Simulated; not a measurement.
**What do other settings change for Pnnm (COD entry) AlH3, size series (96 atoms)?**

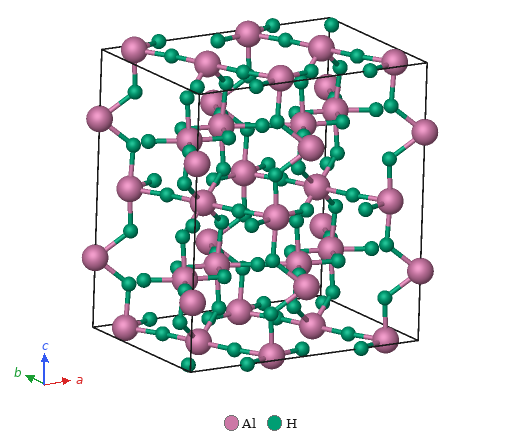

The cell (aluminium pink, hydrogen teal). Bonds to atoms that aren't drawn are left out. Some periodic images of atoms are drawn too.

The cell holds 96 atoms: 24 Al and 72 H. Cell: a = 10.761 Å, b = 7.356 Å, c = 11.550 Å, α = 90.0°, β = 90.0°, γ = 90.0°. It derives from AlH3 (Pnnm, COD entry), repeated 2×1×2. Pnnm (COD entry) AlH3 (cell 5.381, 7.356, 5.775, 90, 90, 90), 2 x 1 x 2 conventional cells; ideal positions.

Geometry: as built.

Reference run: Kohn-Sham DFT, PBE, PAW (set soft_2), plane waves, cutoff 420 eV, k-mesh 2×4×2, gaussian smearing of 0.025 eV.

* r.m.s. force component: 0.3618 eV/Å
* pressure: 0.1873 GPa
* gap (highest filled to lowest empty level): 3.037 eV
* SCF cycles: 7
* time: 31 s on 8 threads of Arm Neoverse V2, shared host

**Question.** The cell is repeated and solved at Γ. How do error, time and memory go?
- plane waves, 96 atoms (1×1×1)
- support functions, 96 atoms (1×1×1)
- plane waves, 192 atoms (1×2×1)
- support functions, 192 atoms (1×2×1)
- support functions, 1152 atoms (2×3×2)
- truncated density matrix, 1152 atoms (2×3×2)

Differences are against the typed cell on a 2×4×2 mesh, which samples like Γ on 1536 atoms (r.m.s. force component 0.362 eV/Å, gap 3.04 eV). Every repeated cell is solved at Γ, and forces are averaged over the copies of each atom. Hardware: 8 threads of Arm Neoverse V2, shared host.

```
atoms  repeats                     basis  Δ force, r.m.s. (meV/Å)  Δ energy (meV/atom)  less plane waves of the same size (meV/atom)  gap (eV)  spread among copies (meV/Å)  SCF cycles     time  host memory (GiB)
   96    1×1×1               plane waves                     25.6                 12.2                                             -                    3.24                            -           7    1.3 s               0.78
   96    1×1×1         support functions                     25.5                 10.4                                          -1.8                    3.24                            -           9     12 s                1.4
  192    1×2×1               plane waves                     7.37                 4.17                                             -                    3.09                            0           7    4.8 s                1.9
  192    1×2×1         support functions                     7.30                 2.33                                          -1.8                    3.09                            0           9     23 s                2.6
 1152    2×3×2         support functions                    0.589                -1.81                                             -                    3.04                         0.10          11  4.8 min                 11
 1152    2×3×2  truncated density matrix                     0.64                -1.81                                             -                       -                         0.12          10   14 min                 14
```

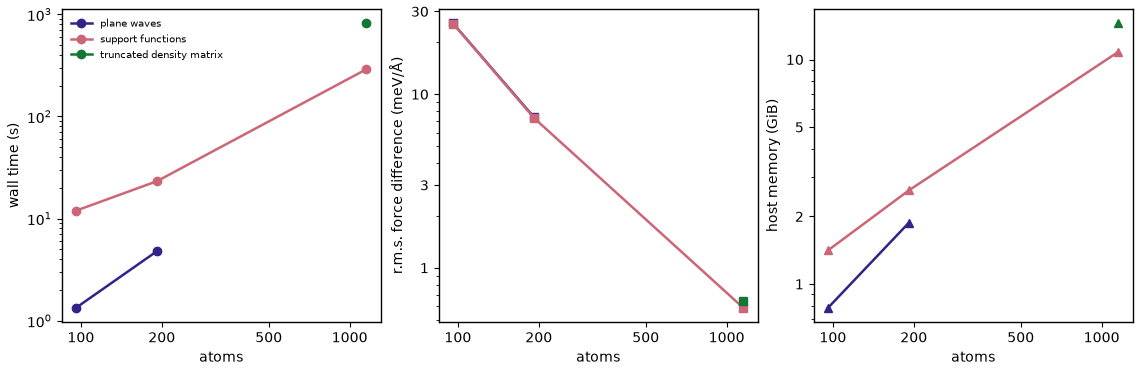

Time, error and memory against the number of atoms.

Repeating the cell at Γ samples more k-points: in plane waves the energy difference from the dense mesh goes from 12.2 meV/atom at 96 atoms to 4.17 at 192, and the force difference from 26 to 7.4 meV/Å; the gap goes from 3.24 to 3.09 eV. At 1152 atoms truncation (run in mixed precision) changes the energy by +0.0008 meV/atom and takes 2.8 times the time of the full density matrix. At equal size the support functions lie 1.8 meV/atom below plane waves, likely because their grid holds more waves than 420 eV; no run tests this. At the largest size the support functions' forces differ from the reference by 0.16 % of the r.m.s. force, which holds the difference of sampling between the two as well as that of the basis. In some support-function runs the search for missed states was left out or partial. Plane waves may use the symmetry of this cell, which the support-function runs switch off.

[Logs are printed without paths, hosts, clocks, repeated set-up lines and the standing remarks that a program may print on its own settings, such as how far it seeks lower states.]

[Hosts, paths, dates, database ids (printed as entryN), source tags and the programs' standing remarks are cut or masked in the printed files.]
